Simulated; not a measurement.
# C: substituted relatives, part 2 of 4

Aim: put other elements on the sites of C (C → B), relax each crystal within the symmetry of the start, and see how size, gap and stability follow.

DFT r2SCAN, scalar-relativistic, plane waves, PAW. Earlier steps stand in the parts before.

**4. Coarse relaxation (B)**

input.yaml

```yaml
crystal:
  lattice:
    - [2.6102916005, 0.0, 0.0]
    - [-1.3051458003, 2.2605788373, 0.0]
    - [0.0, 0.0, 31.5358150393]
  atoms:
    - { symbol: B, position: [0.6666666667, 0.3333333333, 0.9968722164] }
    - { symbol: B, position: [0.6666666667, 0.3333333333, 0.4968761714] }
    - { symbol: B, position: [0.6666666667, 0.3333333333, 0.7344514427] }
    - { symbol: B, position: [0.6666666667, 0.3333333333, 0.2344554234] }
    - { symbol: B, position: [0.0, 0.0, 0.6156723512] }
    - { symbol: B, position: [0.3333333333, 0.6666666667, 0.2344514427] }
    - { symbol: B, position: [0.0, 0.0, 0.1156723512] }
    - { symbol: B, position: [0.6666666667, 0.3333333333, 0.6156723849] }
    - { symbol: B, position: [0.3333333333, 0.6666666667, 0.7344554234] }
    - { symbol: B, position: [0.3333333333, 0.6666666667, 0.1156723849] }
    - { symbol: B, position: [0.3333333333, 0.6666666667, 0.4968722164] }
    - { symbol: B, position: [0.3333333333, 0.6666666667, 0.9968761714] }
basis:
  ecutwfc: 500
kpoints:
  mp_grid: { grid: [12, 12, 1] }
hamiltonian:
  xc: r2scan
scf:
  occupations: { method: gaussian, width: 0.1 }
output:
  forces: true
  stress: true
  eigenvalues: true
relax:
  adjacent_minimum: "off"
  f_tol: 0.05
  max_steps: 60
  cell: { stress_tol: 0.5 }
```

Launch:

```
$ dft run input.yaml --threads 2 --pin off --max-ram 5120MiB --backend cpu --events-out ev --progress --plain --runs-dir out
```

Log:

```text
Warning: the atoms were moved onto the symmetric positions of the space group found under crystal.symmetry.tolerance 1.0e-5 (fractional; no operation is sought that the atoms, as they stand in a round, miss by more than twice it, and no atom is moved by as much as it), and the run uses the moved positions. Before a round's move an operation carried an atom to 3.61e-4 Å from where it should land, the largest such distance. Atom 7 (counting from 0) moved farthest, by 1.80e-4 Å; the longest move in fractions of the cell, of whichever atom, is 0.57 of the tolerance, in 1 round. To run the atoms as typed, lower crystal.symmetry.tolerance until the operations that they miss are no longer found, or set crystal.symmetry.detect: false (a key that needs symmetry detection or time reversal refuses this as the deck is read). The positions used, in the order of the run's atom list: position: [0.6666666666666666, 0.3333333333333333, 0.9968750615]; position: [0.6666666666666666, 0.3333333333333333, 0.49687902935]; position: [0.6666666666666666, 0.3333333333333333, 0.73445430065]; position: [0.6666666666666666, 0.3333333333333333, 0.2344582685]; position: [0.0, 0.0, 0.615666665]; position: [0.3333333333333333, 0.6666666666666666, 0.23445430065]; position: [0.0, 0.0, 0.115666665]; position: [0.6666666666666666, 0.3333333333333333, 0.615666665]; position: [0.3333333333333333, 0.6666666666666666, 0.7344582685000001]; position: [0.3333333333333333, 0.6666666666666666, 0.11566666499999997]; position: [0.3333333333333333, 0.6666666666666666, 0.4968750615]; position: [0.3333333333333333, 0.6666666666666666, 0.9968790293500001]; The lattice was moved too: crystal.lattice keeps the space group found at crystal.symmetry.tolerance 1.0e-5 only nearly: the operation that it misses by the most changes a squared length by the fraction 4.42e-11. The run uses the lattice that is a stretch of the typed one, with no rotation, onto the one that keeps every operation to a double's rounding (on a very oblique basis the stretch itself rounds by more); the deck's lattice vector that moved farthest moved by 3.07e-11 Å. To run the lattice as typed, set crystal.symmetry.detect: false, as for the atoms. crystal.lattice made exact, in Å and degrees: [[2.6102916004895262, 2.8867542240929277e-11, 0.0], [-1.3051458002697631, 2.260578837294637, 0.0], [0.0, 0.0, 31.5358150393]]. Pasted over the deck's crystal.lattice, beside positions in fractional coordinates, it runs the same cell (given as lengths and angles, that cell in the form's own orientation, a rigid turn of the misfit's size from the one run here, for which a checkpoint.post_process_only pass over this run's state can be refused: where this run relaxes nothing, give such a pass this deck's own crystal.lattice, as typed; behind a relaxation, as crystal.lattice, the state's own cell, identity.cell in its checkpoint.json), and a matrix so pasted ends this notice, except on a very skew basis of the lattice, where the rounding of the pasted numbers themselves can read as a misfit: the cell is then moved again, and that move is told again. The lattice as run is in this notice's lattice.as_run_ang field (Run.prep()["deck_notices"] in Python, the deck_notice line of an events file, deck_notices of dft run --dry-run=json, or deck_notices in record.json in the deck's checkpoint.write directory).
Warning: RAYON_NUM_THREADS=2 ignored (pool sized by the plan → 2); use --threads N
Engine: dft, x86_64-unknown-linux-gnu
Pseudopotentials: kind: paw
Pseudopotential: B, paw, valence charge 3, recommended cutoff 500 eV (meta_gga), B.paw
Functional definition: r2SCAN
  parameter k0 = 0.174
  parameter k1 = 0.065
  parameter a1 = 4.9479
  exchange = r2scan_x(k0 = k0, k1 = k1, a1 = a1)
  correlation = r2scan_c
Crystal: 12 atoms, lattice volume = 186.086 Å³
Basis set: ecut = 500 eV, 4759 PW (Γ), exchange–correlation on 80×80×960 points (64 copies of the dense FFT grid, shifted against one another)
Bands: 30, of which v1, the nominal top of the filled ones, is band 18 counted from 1 (17 counted from 0)
Symmetry: 24 space group operations
Space group: P63/mmc (ITA 194), of the structure as read, at distance tolerance 5.7e-5 Å
k-points: 19 of 144
Non-local potential: B, projectors of the file, l = 0: 2, l = 1: 2, l = 2: 1
PAW form: soft (Blöchl's): semilocal exchange-correlation on the pseudo side does not see the compensation charge
PAW frozen core: B, regenerated for the run's functional (the file was generated under x = pbe(κ = 0.804, μ = 0.2195149727645171), c = pbe(β = 0.06672455060314922))
PAW one-centre angular grid: B, 302 points (default); XC on 160 Gauss nodes
Initial density: superposition of atomic densities (neutral atoms: chi_scale 0, normalization atom), corrected by the library's trained network
Initial wavefunctions: pseudopotential atomic-orbital guess
Functional: x = r2scan, c = r2scan; τ floored in thin density (d = 2e-4 eV/Å³)
SCF iter   1: F=—  HF=-1856.099930 eV  |F-HF|=—  |Δ(HF+E_count)|=         —  Δρ=5.56e-3  dr2=5.07e-1  dr2_τ=1.81e0  ethr=1.77e-3  ⟨swp⟩=13.8  Hψ=4347  notcnv=0  defer=16
preconditioner: auto → LDOS  [metal: Δε(μ)=0.053 eV  Ē_g=9.188 eV  σ=0.100 eV  W_gap=0.29  n_scr=20 (ndim 8)  ℏωp=16.3 eV  f_vac=0.285  D(μ)=11.33/eV (n_scr^D=146)  β→1.0]
SCF iter   2: F=—  HF=-1856.292590 eV  |F-HF|=—  |Δ(HF+E_count)|=   1.93e-1  Δρ=1.98e-3  dr2=6.68e-3  dr2_τ=2.65e-3  ethr=1.41e-3  ⟨swp⟩=3.2  Hψ=1177  notcnv=0  defer=105
SCF iter   3: F=—  HF=-1856.295834 eV  |F-HF|=—  |Δ(HF+E_count)|=   3.24e-3  Δρ=9.56e-4  dr2=5.90e-4  dr2_τ=3.29e-5  ethr=1.85e-5  ⟨swp⟩=2.3  Hψ=809  notcnv=0  defer=105
SCF iter   4: F=—  HF=-1856.296701 eV  |F-HF|=—  |Δ(HF+E_count)|=   8.67e-4  Δρ=4.26e-4  dr2=1.77e-4  dr2_τ=1.33e-5  ethr=1.64e-6  ⟨swp⟩=2.4  Hψ=799  notcnv=0  defer=105
SCF iter   5: F=—  HF=-1856.297227 eV  |F-HF|=—  |Δ(HF+E_count)|=   5.26e-4  Δρ=1.42e-4  dr2=4.56e-5  dr2_τ=1.75e-6  ethr=4.93e-7  ⟨swp⟩=2.3  Hψ=775  notcnv=0  defer=105
SCF iter   6: F=—  HF=-1856.297275 eV  |F-HF|=—  |Δ(HF+E_count)|=   4.78e-5  Δρ=5.53e-5  dr2=3.64e-6  dr2_τ=2.49e-7  ethr=1.27e-7  ⟨swp⟩=1.0  Hψ=472  notcnv=0  defer=105
SCF iter   7: F=—  HF=-1856.297285 eV  |F-HF|=—  |Δ(HF+E_count)|=   1.04e-5  Δρ=1.89e-5  dr2=9.36e-7  dr2_τ=1.46e-8  ethr=1.01e-8  ⟨swp⟩=2.4  Hψ=808  notcnv=0  defer=105
SCF iter   8: F=-1856.297285 eV  HF=-1856.297286 eV  |F-HF|=7.24e-7  |Δ(HF+E_count)|=   5.39e-7  Δρ=6.90e-6  dr2=8.30e-8  dr2_τ=3.83e-9  ethr=2.78e-10  ⟨swp⟩=10.8  Hψ=3108  notcnv=0
SCF 1 converged in 8 iterations: F = -1856.297285 eV  dr2 = 8.30e-8
relax step   1: F+E_penalty+E_count = -1856.29728527 eV  Δ(F+E_penalty+E_count) = +0.000e0 eV  max|allowed force component| = 4.372e-2 eV/Å  Δτ_max = 0.0000 Å  P = +35.826 GPa  Ω = 186.086 Å³  (8 SCF iters, dr2 threshold 1.00e-7 eV, accepted)
[... from here on, the SCF cycles and remarks between the steps are left out ...]
relax step   2: F+E_penalty+E_count = -1860.84711168 eV  Δ(F+E_penalty+E_count) = -4.550e0 eV  max|allowed force component| = 5.520e-2 eV/Å  Δτ_max = 0.0047 Å  P = +17.147 GPa  Ω = 203.938 Å³  energy of the carried Pulay correction = -4.606e-4 eV  (6 SCF iters, dr2 threshold 1.20e-6 eV, accepted)
relax step   3: F+E_penalty+E_count = -1862.93453374 eV  Δ(F+E_penalty+E_count) = -2.087e0 eV  max|allowed force component| = 8.827e-2 eV/Å  Δτ_max = 0.1043 Å  P = +3.958 GPa  Ω = 214.427 Å³  energy of the carried Pulay correction = -7.418e-4 eV  (7 SCF iters, dr2 threshold 1.20e-6 eV, accepted)
relax step   4: F+E_penalty+E_count = -1863.32237879 eV  Δ(F+E_penalty+E_count) = -3.878e-1 eV  max|allowed force component| = 1.568e-1 eV/Å  Δτ_max = 0.0812 Å  P = +0.356 GPa  Ω = 210.187 Å³  energy of the carried Pulay correction = -6.776e-4 eV  (6 SCF iters, dr2 threshold 1.20e-6 eV, accepted)
relax step   5: F+E_penalty+E_count = -1863.64887610 eV  Δ(F+E_penalty+E_count) = -3.265e-1 eV  max|allowed force component| = 2.540e-1 eV/Å  Δτ_max = 0.0635 Å  P = -1.242 GPa  Ω = 201.980 Å³  energy of the carried Pulay correction = -5.133e-4 eV  (6 SCF iters, dr2 threshold 1.20e-6 eV, accepted)
relax step   6: F+E_penalty+E_count = -1864.18425939 eV  Δ(F+E_penalty+E_count) = -5.354e-1 eV  max|allowed force component| = 4.234e-1 eV/Å  Δτ_max = 0.0603 Å  P = -2.623 GPa  Ω = 192.145 Å³  energy of the carried Pulay correction = -2.977e-4 eV  (6 SCF iters, dr2 threshold 1.20e-6 eV, accepted)
relax step   7: F+E_penalty+E_count = -1864.98488551 eV  Δ(F+E_penalty+E_count) = -8.006e-1 eV  max|allowed force component| = 7.389e-1 eV/Å  Δτ_max = 0.1474 Å  P = -5.105 GPa  Ω = 184.054 Å³  energy of the carried Pulay correction = -1.176e-4 eV  (6 SCF iters, dr2 threshold 1.20e-6 eV, accepted)
relax step   8: F+E_penalty+E_count = -1865.71416085 eV  Δ(F+E_penalty+E_count) = -7.293e-1 eV  max|allowed force component| = 8.843e-1 eV/Å  Δτ_max = 0.0696 Å  P = -4.735 GPa  Ω = 172.300 Å³  energy of the carried Pulay correction = +1.793e-4 eV  (6 SCF iters, dr2 threshold 1.20e-6 eV, accepted)
relax step   9: F+E_penalty+E_count = -1866.56581304 eV  Δ(F+E_penalty+E_count) = -8.517e-1 eV  max|allowed force component| = 1.299e0 eV/Å  Δτ_max = 0.0743 Å  P = -4.748 GPa  Ω = 161.344 Å³  energy of the carried Pulay correction = +4.735e-4 eV  (7 SCF iters, dr2 threshold 1.20e-6 eV, accepted)
relax step  10: F+E_penalty+E_count = -1867.47292898 eV  Δ(F+E_penalty+E_count) = -9.071e-1 eV  max|allowed force component| = 9.683e-1 eV/Å  Δτ_max = 0.0780 Å  P = -3.971 GPa  Ω = 150.957 Å³  energy of the carried Pulay correction = +7.698e-4 eV  (6 SCF iters, dr2 threshold 1.20e-6 eV, accepted)
relax step  11: F+E_penalty+E_count = -1867.36685071 eV  Δ(F+E_penalty+E_count) = +1.061e-1 eV  max|allowed force component| = 1.298e0 eV/Å  Δτ_max = 0.1262 Å  P = +2.164 GPa  Ω = 138.083 Å³  energy of the carried Pulay correction = +1.177e-3 eV  (7 SCF iters, dr2 threshold 1.20e-6 eV, rejected (line search))
relax step  12: F+E_penalty+E_count = -1867.70621198 eV  Δ(F+E_penalty+E_count) = -2.333e-1 eV  max|allowed force component| = 2.465e-1 eV/Å  Δτ_max = 0.0923 Å  P = -1.830 GPa  Ω = 147.862 Å³  energy of the carried Pulay correction = +8.700e-4 eV  (8 SCF iters, accepted)
relax step  13: F+E_penalty+E_count = -1867.72623453 eV  Δ(F+E_penalty+E_count) = -2.002e-2 eV  max|allowed force component| = 9.333e-2 eV/Å  Δτ_max = 0.0297 Å  P = -0.650 GPa  Ω = 146.073 Å³  energy of the carried Pulay correction = +9.262e-4 eV  (5 SCF iters, dr2 threshold 1.20e-6 eV, accepted)
relax step  14: F+E_penalty+E_count = -1867.72163387 eV  Δ(F+E_penalty+E_count) = +4.601e-3 eV  max|allowed force component| = 1.103e-1 eV/Å  Δτ_max = 0.0428 Å  P = +1.336 GPa  Ω = 142.946 Å³  energy of the carried Pulay correction = +1.030e-3 eV  (6 SCF iters, dr2 threshold 1.20e-6 eV, rejected (line search))
relax step  15: F+E_penalty+E_count = -1867.72999659 eV  Δ(F+E_penalty+E_count) = -3.762e-3 eV  max|allowed force component| = 1.971e-2 eV/Å  Δτ_max = 0.0206 Å  P = +0.133 GPa  Ω = 144.731 Å³  energy of the carried Pulay correction = +9.708e-4 eV  (7 SCF iters, accepted)
relax step  16: F+E_penalty+E_count = -1867.74497000 eV  Δ(F+E_penalty+E_count) = -1.497e-2 eV  max|allowed force component| = 1.992e-2 eV/Å  Δτ_max = 0.0000 Å  P = +0.293 GPa  Ω = 144.731 Å³  stress off target by 5.56e-1 GPa  SCF on the basis re-selected at this cell (its energy is not comparable with the rows above)  (5 SCF iters)
relax step  17: F+E_penalty+E_count = -1867.74583418 eV  Δ(F+E_penalty+E_count) = -8.642e-4 eV  max|allowed force component| = 1.011e-2 eV/Å  Δτ_max = 0.0088 Å  P = +0.023 GPa  Ω = 144.623 Å³  energy of the carried Pulay correction = +2.251e-6 eV  (5 SCF iters, dr2 threshold 7.73e-7 eV, accepted)
relax step  18: F+E_penalty+E_count = -1867.74583357 eV  Δ(F+E_penalty+E_count) = +6.069e-7 eV  max|allowed force component| = 1.012e-2 eV/Å  Δτ_max = 0.0000 Å  P = +0.023 GPa  Ω = 144.623 Å³  stress off target by 4.10e-2 GPa  SCF on the basis re-selected at this cell (its energy is not comparable with the rows above)  (3 SCF iters)
basis re-selected at this cell: Δ(F+E_penalty+E_count) = +6.069e-7 eV, ΔP = -0.000 GPa vs the last step (what re-selecting the basis moved, of the pressure what is left beyond the Pulay correction that the steps carried, after the strain that the cell walked since its last selection, with what the two solves' SCF thresholds leave and, on support functions, any second-order correction that the steps lacked; it is no measure of the basis error at this ecutwfc). This SCF's stress stands 4.10e-2 GPa from its target on what of the cell is left free (relax.cell.stress_tol is 5.00e-1 GPa) and its largest allowed force component is 1.01e-2 eV/Å (relax.f_tol is 5.00e-2 eV/Å): within both
SCF converged after 3 iterations
Free energy (F): -1867.745834 eV
Harris-Foulkes:  -1867.745834 eV  (|F-HF|=1.17e-9)
Internal energy: -1867.729999 eV  (E = F + TS)
E sigma→0 (E₀):  -1867.737916 eV
Entropy (-TS):   -0.015835 eV (-1.320 meV/atom)
Fermi energy:    3.640836 eV
--- Per-component energies (eV) ---
  E_band       = -79.284492
  E_kinetic    = 552.322395
  E_local      = -2237.028514  (includes V_loc(G=0)·N_el)
  E_nonlocal   = 148.941967
  E_hartree    = 972.917660
  E_xc         = -365.307325
  E_vxc        = -479.369085  (∫ρ·V_xc dr)
  E_paw        = -960.509776  (= ΣΔE_a)
  E_vpaw       = -33.371017  (= ΣTr[D̂ρ^β])
  E_aug_tail   = -0.000016  (compensation charges beyond the density's cutoff)
  E_vtau       = 23.382852  (kinetic-family band-sum trace: ∫τ·v_τ [+ j·A + Jᵃ·Aᵃ] dr)
  E_ewald      = 21.154915
  E_core_change = -0.221305  (= ΣΔE_core)
  E_smearing   = -0.015835  (= −TS)
  E_closure    = -0.000000  (closes the sum)
  Σ components = -1867.745834   (vs F -1867.745834, Δ=0.00e0)
--- Forces (eV/Å), atoms counted from 1 ---
  atom   1  B      0.00000000     0.00000000    -0.01012198
  atom   2  B      0.00000000     0.00000000     0.00264123
  atom   3  B      0.00000000     0.00000000    -0.00264123
  atom   4  B      0.00000000     0.00000000     0.01012198
  atom   5  B      0.00000000     0.00000000     0.00000000
  atom   6  B     -0.00000000    -0.00000000    -0.00264123
  atom   7  B     -0.00000000    -0.00000000     0.00000000
  atom   8  B     -0.00000000    -0.00000000     0.00000000
  atom   9  B     -0.00000000    -0.00000000     0.01012198
  atom  10  B      0.00000000     0.00000000     0.00000000
  atom  11  B     -0.00000000    -0.00000000    -0.01012198
  atom  12  B      0.00000000    -0.00000000     0.00264123
  max |Σ_I F_I| component: 9.71e-17 eV/Å
--- Stress (GPa, compression-positive) ---
        0.041003      -0.000000       0.000000
       -0.000000       0.041003       0.000000
        0.000000       0.000000      -0.012453
  P = ⅓ Tr σ = 0.0232 GPa (0.232 kbar)
--- Band table (eV; the first three rows and the last of 19) ---
  k-point 0: bands = ["-11.6071", "-11.6069", "-9.0471", "-9.0449", "-5.2192", "-5.2038", "-1.7839", "-1.7331", "2.9548", "2.9548", "2.9548", "2.9548", "3.9040", "4.2391", "4.7442", "4.7442", "4.7444", "4.7444", "5.2127", "5.2127", "5.2129", "5.2129", "7.1550", "8.6100", "9.1213", "10.9651", "10.9875", "11.3545", "11.6004", "11.6599"]
[... 3 lines left out ...]
--- Relaxed structure (16 steps of the walk, 14 accepted, 2 SCFs on fresh bases) ---
  F+E_penalty+E_count = -1867.74583357 eV   max|allowed force component| = 1.012e-2 eV/Å   (the final SCF, on the basis selected at the relaxed cell)
  cell:  # Å, volume = 144.6227 Å³
    - [2.9774331235887965, 3.292779055612356e-11, 0.0]
    - [-1.4887165618229146, 2.5785327230806865, 0.0]
    - [0.0, 0.0, 18.83743531647647]
  atoms:
    - { symbol: B, position: [0.6666666666666666, 0.33333333333333326, 1.0106334315834447] }
    - { symbol: B, position: [0.6666666666666666, 0.33333333333333326, 0.5214862056932401] }
    - { symbol: B, position: [0.6666666666666666, 0.33333333333333326, 0.7098471243067598] }
    - { symbol: B, position: [0.6666666666666666, 0.33333333333333326, 0.2206998984165555] }
    - { symbol: B, position: [7.290004874636689e-33, 1.2343999913400575e-32, 0.615666665] }
    - { symbol: B, position: [0.33333333333333326, 0.6666666666666666, 0.20984712430675984] }
    - { symbol: B, position: [-5.915569556320916e-33, -9.984535206026793e-33, 0.11566666499999999] }
    - { symbol: B, position: [0.6666666666666666, 0.33333333333333326, 0.615666665] }
    - { symbol: B, position: [0.33333333333333326, 0.6666666666666666, 0.7206998984165555] }
    - { symbol: B, position: [0.33333333333333326, 0.6666666666666666, 0.11566666499999996] }
    - { symbol: B, position: [0.33333333333333326, 0.6666666666666666, 0.5106334315834445] }
    - { symbol: B, position: [0.33333333333333326, 0.6666666666666666, 1.0214862056932406] }
```

It took 2.1 min on 2 threads of Intel Xeon Platinum 8488C (Sapphire Rapids), shared host; peak memory 0.92 GiB.

Step by step:

```
step  E - E(step 1) (eV/cell)  largest force component (eV/Å)  pressure (GPa)  volume (Å³)
   1                   0.0000                          0.0437           35.83       186.09
   2                  -4.5498                          0.0552           17.15       203.94
   3                  -6.6372                          0.0883            3.96       214.43
   4                  -7.0251                          0.1568            0.36       210.19
   5                  -7.3516                          0.2540           -1.24       201.98
   6                  -7.8870                          0.4234           -2.62       192.15
   7                  -8.6876                          0.7389           -5.10       184.05
   8                  -9.4169                          0.8843           -4.74       172.30
   9                 -10.2685                          1.2988           -4.75       161.34
  10                 -11.1756                          0.9683           -3.97       150.96
  11                 -11.0696                          1.2983            2.16       138.08
  12                 -11.4089                          0.2465           -1.83       147.86
  13                 -11.4289                          0.0933           -0.65       146.07
  14                 -11.4243                          0.1103            1.34       142.95
  15                 -11.4327                          0.0197            0.13       144.73
  16                 -11.4477                          0.0199            0.29       144.73
  17                 -11.4485                          0.0101            0.02       144.62
  18                 -11.4485                          0.0101            0.02       144.62
```

Step 1 is the start. Steps 16, 18 each repeat the geometry before them on a plane-wave basis chosen anew, so the energy can jump there without any move. Steps 11, 14 were tried and not accepted.

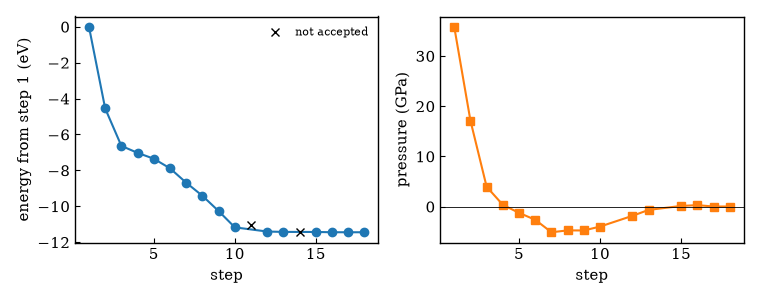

Energy and pressure along the relaxation.

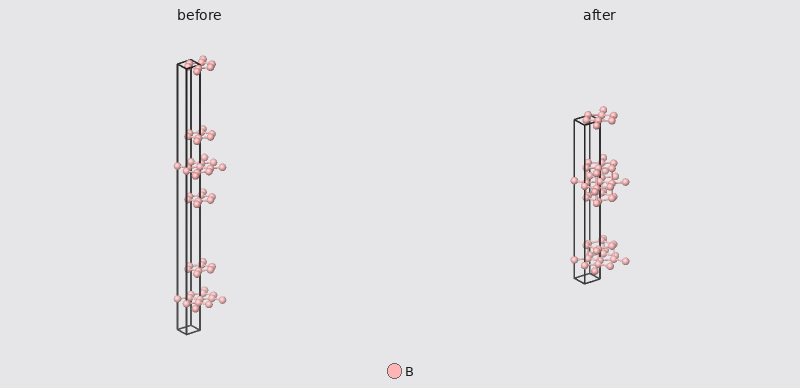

The structure before (left) and after (right) the relaxation, drawn at the same scale.

|  | before | after | change |
| --- | --- | --- | --- |
| a (Å) | 2.610 | 2.977 | +14.1 % |
| b (Å) | 2.610 | 2.977 | +14.1 % |
| c (Å) | 31.536 | 18.837 | -40.3 % |
| volume (Å³/atom) | 15.51 | 12.05 | -22.3 % |
| shortest distance (Å) | 1.507 | 1.719 | +14.1 % |
| space group (0.01 Å) | P6_3/mmc | P6_3/mmc | same |

The run keeps the 24 symmetry operations of the start, so it could not have lowered the symmetry.

(Continued in part 3 of 4.)
